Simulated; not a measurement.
# Heat capacity of GaP from its phonons

GaP in the cubic space group F4̄3m, with a = 5.391 Å. The phonons behind the curve were computed with LDA from force constants that density-functional perturbation theory gave on 4 × 4 × 4 wavevectors (a plane-wave cutoff of 420 eV and 8 × 8 × 8 k-points), at the computed lattice constants.

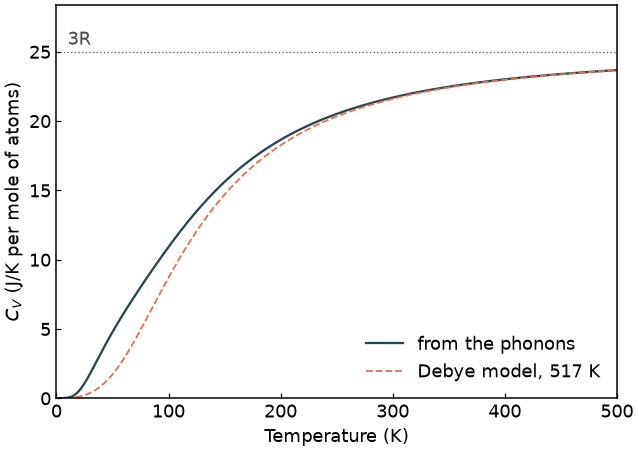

At 300 K the heat capacity is 21.7 J/K per mole of atoms, 87 % of the classical 3R = 24.9. Half of 3R is reached at 115 K and 90 % at 348 K. The highest phonon frequency is 396 cm⁻¹, which corresponds to 570 K: far below that temperature the stiffest modes are hardly excited. The dashed line is a Debye model with 517 K, taken from the second moment of the spectrum. It departs most near 62 K, where it is 3.3 J/K lower than the sum over the computed modes. All of this is harmonic, at constant volume.

Measured cost: 46 s on 4 threads of Intel Xeon Platinum 8488C (Sapphire Rapids), shared host (DFPT phonons, LDA, GaP, 2 atoms, k-mesh 8×8×8, cutoff 420 eV, q-mesh 4×4×4).
